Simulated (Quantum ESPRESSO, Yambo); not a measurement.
# A GW run on PbO (P4/nmm) in Yambo, with inputs changed

What do changed inputs do to GW on PbO (P4/nmm)?

Main program and level: Yambo 5.3.0; PBE and many-body steps on it, plane waves.

The database entry behind the starting cell differs from later determinations by our own check (c about 1 % long), so it need not match the best structure at ambient conditions.

## Step 1: The structure

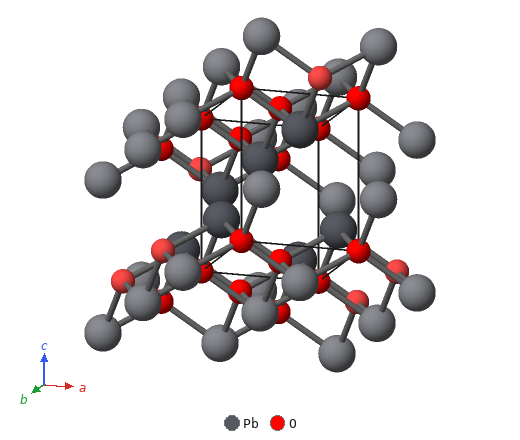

The starting structure, seen from a free direction (lead dark grey, oxygen red). 1×2×1 cells are drawn. Some periodic images of atoms are drawn too.

Coordinates:

```cif
data_structure
_symmetry_space_group_name_H-M 'P4/nmm:1'
_symmetry_Int_Tables_number 129
_cell_length_a 3.9600
_cell_length_b 3.9600
_cell_length_c 5.0700
_cell_angle_alpha 90.000
_cell_angle_beta 90.000
_cell_angle_gamma 90.000
_cell_volume 79.51
loop_
_atom_site_label
_atom_site_type_symbol
_atom_site_symmetry_multiplicity
_atom_site_Wyckoff_symbol
_atom_site_fract_x
_atom_site_fract_y
_atom_site_fract_z
_atom_site_occupancy
Pb1 Pb 2 c 0.00000 0.50000 0.23851 1
O1 O 2 a 0.00000 0.00000 0.00000 1
```

The cell and positions come from the Crystallography Open Database and are kept as given unless a step says otherwise. Spin-orbit coupling is left out unless a step names it.

## Step 2: Base

This step: Yambo 5.3.0; G0W0 on PBE, plane waves, norm-conserving pseudopotentials.

Now the one-shot GW correction: screening in the RPA, then the self-energy of the levels asked for.

File gw1.in:

```
HF_and_locXC
gw0
dyson
ppa
em1d
rim_cut
RandQpts= 1000000
RandGvec= 1 RL
EXXRLvcs= 76 Ry
VXCRLvcs= 304 Ry
Chimod= "HARTREE"
% BndsRnXp
 1 | 175 |
%
NGsBlkXp= 13 Ry
% LongDrXp
 1 | 1 | 1 |
%
% GbndRnge
 1 | 175 |
%
DysSolver= "n"
ExtendOut
PPAPntXp= 27.21138 eV
% QPkrange
 1 | 1 | 27 | 30 |
 11 | 11 | 27 | 30 |
%
```

Started as:

```console
$ OMP_NUM_THREADS=1 mpirun -n 8 yambo -F gw1.in -J gw1 -C gw1 > gw1.log
```

Output:

```text
 Yambo, version 5.3.0

 [02] CORE Variables Setup
 =========================

  [... cell, symmetries and grids as in the set-up ...]

  [02.05] Energies & Occupations
  ==============================

  [X] === General ===
  [X] Electronic Temperature                        :  0.000000  0.000000 [eV K]
  [X] Bosonic    Temperature                        :  0.000000  0.000000 [eV K]
  [X] Finite Temperature mode                       : no
  [X] El. density                                   :  0.70435E+24 [cm-3]
  [X] Fermi Level                                   :  10.49037 [eV]

  [X] === Gaps and Widths ===
  [X] Conduction Band Min                           :  1.140335 [eV]
  [X] Valence Band Max                              :  0.000000 [eV]
  [X] Filled Bands                                  :  28
  [X] Empty Bands                                   :   29  175
  [X] Direct Gap                                    :  2.139708 [eV]
  [X] Direct Gap localized at k                     :  11
  [X] Indirect Gap                                  :  1.140335 [eV]
  [X] Indirect Gap between kpts                     :   1  11
  [X] Last valence band width                       :  1.733892 [eV]
  [X] 1st conduction band width                     :  2.397837 [eV]

 [03] Transferred momenta grid and indexing
 ==========================================

 IBZ Q-points                                      :  12
 BZ  Q-points                                      :   32

 K/Q-points units:
 rlu = crystal or reduced units; cc = cartesian coordinates; iku = interal k-units

 Q [ 1]         [rlu]:  0.000000  0.000000  0.000000
 Q [ 2]         [rlu]:  0.000000  0.000000 -0.500000
 Q [ 3]         [rlu]:  0.000000  0.250000  0.000000
 Q [ 4]         [rlu]:  0.000000  0.250000 -0.500000
 Q [ 5]         [rlu]:  0.000000 -0.500000  0.000000
 Q [ 6]         [rlu]:  0.000000 -0.500000 -0.500000
 Q [ 7]         [rlu]:  0.250000  0.250000  0.000000
 Q [ 8]         [rlu]:  0.250000  0.250000 -0.500000
 Q [ 9]         [rlu]:  0.250000 -0.500000  0.000000
 Q [10]         [rlu]:  0.250000 -0.500000 -0.500000
 Q [11]         [rlu]: -0.500000 -0.500000  0.000000
 Q [12]         [rlu]: -0.500000 -0.500000 -0.500000

 [04] Coloumb potential Random Integration (RIM)
 ===============================================

  [04.01] RIM initialization
  ==========================

  * Diagonal components only detected *

  8 x (sBL volume)        :  0.115581 [a.u.]
  sBZ random points       :  1000000
  Points outside the sBZ  :   7992674
  RL volume               :  0.462322 [a.u.]
  Integrated volume       :  0.462746 [a.u.]

  [04.02] RIM integrals
  =====================

  Gamma point sphere radius             :  0.088358 [a.u.]
  Points outside the sphere             :   799859
  [Int_sBZ(q=0) 1/q^2]*(Vol_sBZ)^(-1/3) =:  7.508321
                                 should be <:  7.795600

  Summary of Coulomb integrals for non-metallic bands |Q|[au] RIM/Bare

  Q [1] 0.100000E-4 0.963149 * Q [3] 0.209906 0.939180
  Q [7] 0.296853 0.985912 * Q [2] 0.327901 1.190425
  Q [4] 0.389333 1.098551 * Q [5] 0.419813 0.988250
  Q [8] 0.442313 1.058096 * Q [9] 0.469365 0.992508
  Q [6] 0.532693 1.023701 * Q [10] 0.572558 1.017510
  Q [11] 0.593705 0.996346 * Q [12] 0.678237 1.008321

 [05] Dipoles
 ============

  [05.01] Setup: observables and procedures
  =========================================

  [WARNING] [x,Vnl] slows the Dipoles computation. To neglect it rename the ns.kb_pp file

 [06] Dynamic Dielectric Matrix (PPA)
 ====================================

 [SLK-Inversion]  Pools        :  2
 [SLK-Inversion]  BLACS grid   :  2  2

 [WR./gw1//ndb.pp]---------------------------------------------------------------
  Brillouin Zone Q/K grids (IBZ/BZ)                :   12   32   12   32
  RL vectors                                       :   7421 [WF]
  Coulomb cutoff potential                         : none
  Electronic Temperature                           :  0.000000 [K]
  Bosonic    Temperature                           :  0.000000 [K]
  PPA    diel. fun.  energies                      : Perdew, Burke & Ernzerhof(X)+Perdew, Burke & Ernzerhof(C)
  wavefunctions                                    : Perdew, Burke & Ernzerhof(X)+Perdew, Burke & Ernzerhof(C)
  Global Gauge                                     : length
  X matrix size                                    :   431
  X band range                                     :    1  175
  X e/h energy range                               : -1.000000 -1.000000 [eV]
  X Time ordering                                  : R
  X Hxc Kernel                                     : HARTREE
  X Drude frequency                                :  0.000000  0.000000
  X poles                                          :  100.0000 [o/o]
  RL vectors in the sum                            :   7421
  [r,Vnl] included                                 : yes
  Field direction                                  :  0.577350E-5  0.577350E-5  0.577350E-5
  BZ energy Double Grid                            : no
  BZ energy DbGd points                            : 0
  BZ Q point size factor                           : -1.000000
  X Optical Averaged directions                    : none

 [07] Local Exchange-Correlation + Non-Local Fock
 ================================================

 [VXC] Plane waves :   48109
 [EXS] Plane waves :   6039

 QP @ state[ 1 ] K range:  1  1
 QP @ state[ 1 ] b range:  27  30
 QP @ state[ 2 ] K range:  11  11
 QP @ state[ 2 ] b range:  27  30

 [xc] Functional : Perdew, Burke & Ernzerhof(X)+Perdew, Burke & Ernzerhof(C)
 [xc] LIBXC used to calculate xc functional
  PP Number of Atomic Species                      :  2
  NLCC RL compoments                               :   48109
  PP Number of Atomic Species                      :  2
  NLCC RL compoments                               :   48109

 [xc] E_xc :  -38.90203 [Ha]
      E_xc :  -77.80406 [Ry]

  Local XC kind (lXC) : Perdew, Burke & Ernzerhof(X)+Perdew, Burke & Ernzerhof(C)
  Non-Local XC kind (nlXC) : Hartree-Fock

  Corrections @ K [1] :  [eV]
 <27|nlXC|27> = -24.38342 -0.18546E-16 <27|lXC|27> = -19.64458 -0.75527E-15
 <28|nlXC|28> = -20.42661  0.11797E-17 <28|lXC|28> = -18.04754  0.000000
 <29|nlXC|29> = -8.474804 -0.40716E-17 <29|lXC|29> = -12.42385 -0.18882E-15
 <30|nlXC|30> = -6.816527 -0.28231E-17 <30|lXC|30> = -11.34141  0.000000

  Corrections @ K [11] :  [eV]
 <27|nlXC|27> = -24.98350 -0.61936E-17 <27|lXC|27> = -20.40857  0.56645E-15
 <28|nlXC|28> = -24.98330 -0.22002E-16 <28|lXC|28> = -20.40857  0.000000
 <29|nlXC|29> = -6.808500  0.56262E-17 <29|lXC|29> = -10.08601 -0.35403E-16
 <30|nlXC|30> = -6.808505  0.49439E-17 <30|lXC|30> = -10.08602  0.11801E-16

 [08] Dyson equation: Newton solver
 ==================================

  [08.01] G0W0 (W PPA)
  ====================

  [  GW  ] Bands range     :    1  175
  [GW/PPA] G damping       :  0.100000 [eV]

  QP @ state[ 1 ] K range:  1  1
  QP @ state[ 1 ] b range:  27  30
  QP @ state[ 2 ] K range:  11  11
  QP @ state[ 2 ] b range:  27  30

   Sc/G bands                                       :    1  175
   Sc/G damping                                     :  0.100000 ev
   Sc bands terminator                              : no
   Sx RL components                                 :   6039

   QP @ state[ 1 ] K range                          :  1  1
   QP @ state[ 1 ] b range                          :  27  30
   QP @ state[ 2 ] K range                          :  11  11
   QP @ state[ 2 ] b range                          :  27  30
   GF energies kind                                 : Perdew, Burke & Ernzerhof(X)+Perdew, Burke & Ernzerhof(C)
   GF WF`s kind                                     : Perdew, Burke & Ernzerhof(X)+Perdew, Burke & Ernzerhof(C)
   Xs energies kind                                 : Perdew, Burke & Ernzerhof(X)+Perdew, Burke & Ernzerhof(C)
   Xs WF`s kind                                     : Perdew, Burke & Ernzerhof(X)+Perdew, Burke & Ernzerhof(C)

 [11] Game Over & Game summary
```

The job ended after 3.6 min (8 MPI ranks of Arm Neoverse V2, shared host; peak memory 4.7 GiB; 28 min of CPU time).

This step gave:

| Item | Value |
| --- | --- |
| G0W0 gap on the points computed | 1.242 eV |
| starting gap on the mesh | 1.140 eV |
| k of the valence top | 0, 0, 0 |
| k of the conduction bottom | -0.5, -0.5, 0 |
| least direct G0W0 gap on the computed points | 2.118 eV |
| Z at the valence top | 0.7878 |
| Z at the conduction bottom | 0.8359 |

The gap on the mesh goes from 1.14 eV to 1.24 eV, a correction of +0.10 eV.

## Step 3: Exchange cutoff

gw2.in, as its differences from gw1.in of step 2:

```diff
@@ -8,3 +8,3 @@
 RandGvec= 1 RL
-EXXRLvcs= 76 Ry
+EXXRLvcs= 19 Ry
 VXCRLvcs= 304 Ry
```

Started as:

```console
$ OMP_NUM_THREADS=1 mpirun -n 8 yambo -F gw2.in -J gw2,gw1_W -C gw2 > gw2.log
```

Output:

```text
 Yambo, version 5.3.0

 [02] CORE Variables Setup
 =========================

  [... cell, symmetries and grids as in the set-up ...]

  [02.05] Energies & Occupations
  ==============================

  [X] === General ===
  [X] Electronic Temperature                        :  0.000000  0.000000 [eV K]
  [X] Bosonic    Temperature                        :  0.000000  0.000000 [eV K]
  [X] Finite Temperature mode                       : no
  [X] El. density                                   :  0.70435E+24 [cm-3]
  [X] Fermi Level                                   :  10.49037 [eV]

  [X] === Gaps and Widths ===
  [X] Conduction Band Min                           :  1.140335 [eV]
  [X] Valence Band Max                              :  0.000000 [eV]
  [X] Filled Bands                                  :  28
  [X] Empty Bands                                   :   29  175
  [X] Direct Gap                                    :  2.139708 [eV]
  [X] Direct Gap localized at k                     :  11
  [X] Indirect Gap                                  :  1.140335 [eV]
  [X] Indirect Gap between kpts                     :   1  11
  [X] Last valence band width                       :  1.733892 [eV]
  [X] 1st conduction band width                     :  2.397837 [eV]

 [03] Transferred momenta grid and indexing
 ==========================================

 IBZ Q-points                                      :  12
 BZ  Q-points                                      :   32

 K/Q-points units:
 rlu = crystal or reduced units; cc = cartesian coordinates; iku = interal k-units

 Q [ 1]         [rlu]:  0.000000  0.000000  0.000000
 Q [ 2]         [rlu]:  0.000000  0.000000 -0.500000
 Q [ 3]         [rlu]:  0.000000  0.250000  0.000000
[...]
Q [ 8]         [rlu]:  0.250000  0.250000 -0.500000
 Q [ 9]         [rlu]:  0.250000 -0.500000  0.000000
 Q [10]         [rlu]:  0.250000 -0.500000 -0.500000
 Q [11]         [rlu]: -0.500000 -0.500000  0.000000
 Q [12]         [rlu]: -0.500000 -0.500000 -0.500000

 [04] Coloumb potential Random Integration (RIM)
 ===============================================

 Summary of Coulomb integrals for non-metallic bands |Q|[au] RIM/Bare

 Q [1] 0.100000E-4 0.963149 * Q [3] 0.209906 0.939180
 Q [7] 0.296853 0.985912 * Q [2] 0.327901 1.190425
 Q [4] 0.389333 1.098551 * Q [5] 0.419813 0.988250
 Q [8] 0.442313 1.058096 * Q [9] 0.469365 0.992508
 Q [6] 0.532693 1.023701 * Q [10] 0.572558 1.017510
 Q [11] 0.593705 0.996346 * Q [12] 0.678237 1.008321

 [05] Dipoles
 ============

  [05.01] Setup: observables and procedures
  =========================================

 [06] Dynamic Dielectric Matrix (PPA)
 ====================================

   Sc/G bands                                       :    1  175
   Sc/G damping                                     :  0.100000 ev
   Sc bands terminator                              : no
   Sx RL components                                 :   773

   QP @ state[ 1 ] K range                          :  1  1
   QP @ state[ 1 ] b range                          :  27  30
   QP @ state[ 2 ] K range                          :  11  11
   QP @ state[ 2 ] b range                          :  27  30
   GF energies kind                                 : Perdew, Burke & Ernzerhof(X)+Perdew, Burke & Ernzerhof(C)
   GF WF`s kind                                     : Perdew, Burke & Ernzerhof(X)+Perdew, Burke & Ernzerhof(C)
   Xs energies kind                                 : Perdew, Burke & Ernzerhof(X)+Perdew, Burke & Ernzerhof(C)
   Xs WF`s kind                                     : Perdew, Burke & Ernzerhof(X)+Perdew, Burke & Ernzerhof(C)

 [11] Game Over & Game summary
```

Wall time 36 s (8 MPI ranks); peak memory 4.5 GiB; 4.7 min of CPU time.

Numbers from this step:

- G0W0 gap on the points computed: 0.9860 eV
- starting gap on the mesh: 1.140 eV
- k of the valence top: 0, 0, 0
- k of the conduction bottom: -0.5, -0.5, 0
- least direct G0W0 gap on the computed points: 1.893 eV
- Z at the valence top: 0.7878
- Z at the conduction bottom: 0.8359

## Step 4: Fewer bands in the self-energy

gw3.in, as its differences from gw2.in of step 3:

```diff
@@ -8,3 +8,3 @@
 RandGvec= 1 RL
-EXXRLvcs= 19 Ry
+EXXRLvcs= 76 Ry
 VXCRLvcs= 304 Ry
@@ -19,3 +19,3 @@
 % GbndRnge
- 1 | 175 |
+ 1 | 32 |
 %
```

Started as:

```console
$ OMP_NUM_THREADS=1 mpirun -n 8 yambo -F gw3.in -J gw3,gw1_W -C gw3 > gw3.log
```

Output:

```text
 Yambo, version 5.3.0

 [02] CORE Variables Setup
 =========================

  [... cell, symmetries and grids as in the set-up ...]

  [02.05] Energies & Occupations
  ==============================

  [X] === General ===
  [X] Electronic Temperature                        :  0.000000  0.000000 [eV K]
  [X] Bosonic    Temperature                        :  0.000000  0.000000 [eV K]
  [X] Finite Temperature mode                       : no
  [X] El. density                                   :  0.70435E+24 [cm-3]
  [X] Fermi Level                                   :  10.49037 [eV]

  [X] === Gaps and Widths ===
  [X] Conduction Band Min                           :  1.140335 [eV]
  [X] Valence Band Max                              :  0.000000 [eV]
  [X] Filled Bands                                  :  28
  [X] Empty Bands                                   :   29  175
  [X] Direct Gap                                    :  2.139708 [eV]
  [X] Direct Gap localized at k                     :  11
  [X] Indirect Gap                                  :  1.140335 [eV]
  [X] Indirect Gap between kpts                     :   1  11
  [X] Last valence band width                       :  1.733892 [eV]
  [X] 1st conduction band width                     :  2.397837 [eV]

 [03] Transferred momenta grid and indexing
 ==========================================

 IBZ Q-points                                      :  12
 BZ  Q-points                                      :   32

 K/Q-points units:
 rlu = crystal or reduced units; cc = cartesian coordinates; iku = interal k-units

 Q [ 1]         [rlu]:  0.000000  0.000000  0.000000
 Q [ 2]         [rlu]:  0.000000  0.000000 -0.500000
 Q [ 3]         [rlu]:  0.000000  0.250000  0.000000
[...]
Q [ 8]         [rlu]:  0.250000  0.250000 -0.500000
 Q [ 9]         [rlu]:  0.250000 -0.500000  0.000000
 Q [10]         [rlu]:  0.250000 -0.500000 -0.500000
 Q [11]         [rlu]: -0.500000 -0.500000  0.000000
 Q [12]         [rlu]: -0.500000 -0.500000 -0.500000

 [04] Coloumb potential Random Integration (RIM)
 ===============================================

 Summary of Coulomb integrals for non-metallic bands |Q|[au] RIM/Bare

 Q [1] 0.100000E-4 0.963149 * Q [3] 0.209906 0.939180
 Q [7] 0.296853 0.985912 * Q [2] 0.327901 1.190425
 Q [4] 0.389333 1.098551 * Q [5] 0.419813 0.988250
 Q [8] 0.442313 1.058096 * Q [9] 0.469365 0.992508
 Q [6] 0.532693 1.023701 * Q [10] 0.572558 1.017510
 Q [11] 0.593705 0.996346 * Q [12] 0.678237 1.008321

 [05] Dipoles
 ============

  [05.01] Setup: observables and procedures
  =========================================

 [06] Dynamic Dielectric Matrix (PPA)
 ====================================

   Sc/G bands                                       :    1   32
   Sc/G damping                                     :  0.100000 ev
   Sc bands terminator                              : no
   Sx RL components                                 :   6039

   QP @ state[ 1 ] K range                          :  1  1
   QP @ state[ 1 ] b range                          :  27  30
   QP @ state[ 2 ] K range                          :  11  11
   QP @ state[ 2 ] b range                          :  27  30
   GF energies kind                                 : Perdew, Burke & Ernzerhof(X)+Perdew, Burke & Ernzerhof(C)
   GF WF`s kind                                     : Perdew, Burke & Ernzerhof(X)+Perdew, Burke & Ernzerhof(C)
   Xs energies kind                                 : Perdew, Burke & Ernzerhof(X)+Perdew, Burke & Ernzerhof(C)
   Xs WF`s kind                                     : Perdew, Burke & Ernzerhof(X)+Perdew, Burke & Ernzerhof(C)

 [11] Game Over & Game summary
```

Run time: 11 s. Hardware: 8 MPI ranks; peak memory 4.5 GiB; 87 s of CPU time.

This step gave:

* G0W0 gap on the points computed: 1.184 eV
* starting gap on the mesh: 1.140 eV
* k of the valence top: 0, 0, 0
* k of the conduction bottom: -0.5, -0.5, 0
* least direct G0W0 gap on the computed points: 2.205 eV
* Z at the valence top: 0.8120
* Z at the conduction bottom: 0.8662

## Step 5: Pole fitted at another frequency

gw4.in, as its differences from gw3.in of step 4:

```diff
@@ -19,3 +19,3 @@
 % GbndRnge
- 1 | 32 |
+ 1 | 175 |
 %
@@ -23,3 +23,3 @@
 ExtendOut
-PPAPntXp= 27.21138 eV
+PPAPntXp= 50 eV
 % QPkrange
```

Started as:

```console
$ OMP_NUM_THREADS=1 mpirun -n 8 yambo -F gw4.in -J gw4 -C gw4 > gw4.log
```

Output:

```text
 Yambo, version 5.3.0

 [02] CORE Variables Setup
 =========================

  [... cell, symmetries and grids as in the set-up ...]

  [02.05] Energies & Occupations
  ==============================

  [X] === General ===
  [X] Electronic Temperature                        :  0.000000  0.000000 [eV K]
  [X] Bosonic    Temperature                        :  0.000000  0.000000 [eV K]
  [X] Finite Temperature mode                       : no
  [X] El. density                                   :  0.70435E+24 [cm-3]
[...]
QP @ state[ 1 ] b range                          :  27  30
   QP @ state[ 2 ] K range                          :  11  11
   QP @ state[ 2 ] b range                          :  27  30
   GF energies kind                                 : Perdew, Burke & Ernzerhof(X)+Perdew, Burke & Ernzerhof(C)
   GF WF`s kind                                     : Perdew, Burke & Ernzerhof(X)+Perdew, Burke & Ernzerhof(C)
   Xs energies kind                                 : Perdew, Burke & Ernzerhof(X)+Perdew, Burke & Ernzerhof(C)
   Xs WF`s kind                                     : Perdew, Burke & Ernzerhof(X)+Perdew, Burke & Ernzerhof(C)

 [11] Game Over & Game summary
```

Wall time 3.5 min (8 MPI ranks); peak memory 4.7 GiB; 28 min of CPU time.

This step gave:

```yaml
g0w0_gap_on_the_points_computed: 1.231 eV
starting_gap_on_the_mesh: 1.140 eV
k_of_the_valence_top: 0, 0, 0
k_of_the_conduction_bottom: -0.5, -0.5, 0
least_direct_g0w0_gap_on_the_computed_points: 2.094 eV
```

Against G0W0 in Yambo (4×4×2 mesh, 175 bands, screening to 176.9 eV, Godby-Needs plasmon pole), the gap moves by −0.011 eV.

[end of part 1 of 2]

[Paths, hosts, dates, memory and timing lines, banners, echoed tables and standing remarks are left out of the program output.]

[Logs are printed without paths, hosts, clocks, repeated set-up lines and the standing remarks that a program may print on its own settings, such as how far it seeks lower states.]

[Runs of the session that timed out or met a known fault of the program may be left out.]

[Hosts, paths, dates, database ids (printed as entryN), source tags and the programs' standing remarks are cut or masked in the printed files.]

[This study's Quantum ESPRESSO runs used version 7.5.]
